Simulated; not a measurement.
This input was run:

```
crystal:
  lattice:
    - [3.1074275671, -4.3969165201, 0.0]
    - [3.1074275671, 4.3969165201, 0.0]
    - [0.0, 0.0, 4.3982301888]
  atoms:
    - { symbol: Sb, position: [0.0, 0.5, 0.5] }
    - { symbol: Sb, position: [0.5, 0.0, 0.5] }
    - { symbol: Sb, position: [0.7498153013, 0.7498153013, 0.0] }
    - { symbol: Sb, position: [0.2501846987, 0.2501846987, 0.0] }
basis:
  ecutwfc: 420
kpoints:
  mp_grid: { grid: [10, 10, 10] }
  band_path:
    path:
      - [[0.0, 0.0, 0.0], [-0.5, 0.5, 0.0], [-0.3748664, 0.6251336, 0.0]]
      - [[0.3748664, 0.3748664, 0.0], [0.0, 0.0, 0.0], [0.0, 0.0, 0.5], [0.3748664, 0.3748664, 0.5]]
      - [[-0.3748664, 0.6251336, 0.5], [-0.5, 0.5, 0.5], [-0.5, 0.5, 0.0]]
      - [[0.0, 0.0, 0.0], [0.0, 0.5, 0.0], [0.0, 0.5, 0.5], [0.0, 0.0, 0.5], [-0.5, 0.5, 0.5]]
    npoints: 14
hamiltonian:
  xc: pbe
scf:
  occupations: { method: gaussian, width: 0.1 }
  n_extra_bands: 10
output:
  forces: true
  stress: true
  eigenvalues: true
  populations: true
  dos: { projected: true, de: 0.02, nscf_kmesh: { grid: [12, 12, 12] } }
  bader: true
  write_density: true
  write_potential: true
  elf: true
  volumetric_format: npy
```

Run as:
```bash
dft run input.yaml --threads 1 --pin off --max-ram 2560MiB --backend cpu --events-out ev --progress --plain --runs-dir out
```

What does the calculation give for the electronic structure? The path is Γ–Y–C0|Σ0–Γ–Z–A0|E0–T–Y|Γ–S–R–Z–T.

A metal: 4 bands cross the Fermi level along this path. Bands cross the Fermi level on Γ–Y, Σ0–Γ, Γ–Z, Z–A0, T–Y, Γ–S, S–R, R–Z and Z–T, and not on Y–C0 and E0–T. At Z the nearest levels lie 0.91 eV below and 2.22 eV above the Fermi level. The density of states at the Fermi level is about 2.1 per eV and cell (mean within 0.25 eV), or 0.53 per atom.

The structure is an invented one, so it need not be a known or stable phase.

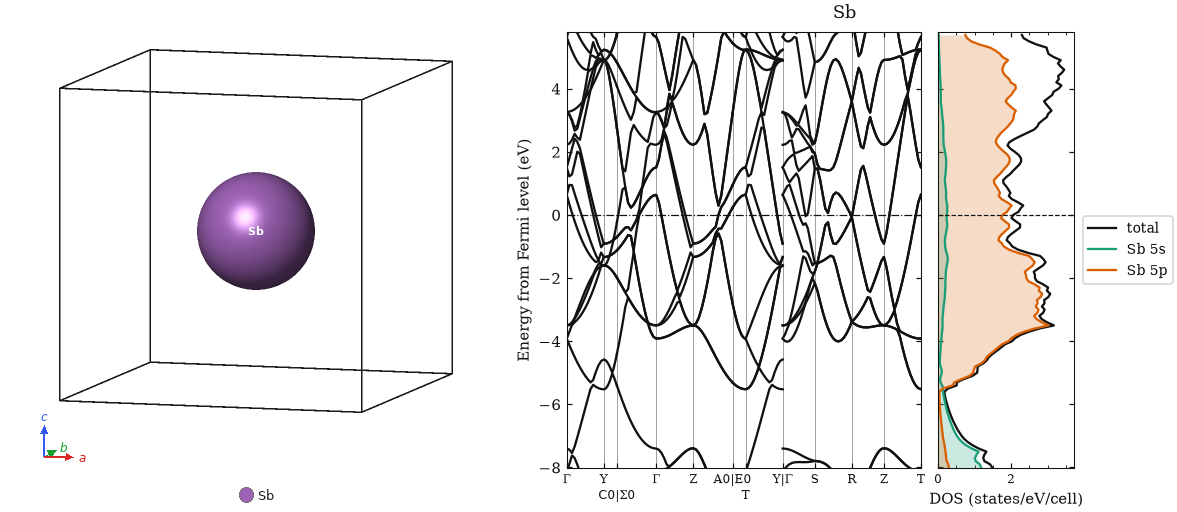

Band structure and density of states, beside the structure. Energies are counted from the Fermi level. The partial curves are projected on Löwdin-orthogonalised atomic shells.

Timing: the PBE single point behind this (4 atoms in its input) took 2.8 min of wall time on one thread of Arm Neoverse V1, with a peak memory of 1.1 GiB. The host was shared, and the program was a development build.
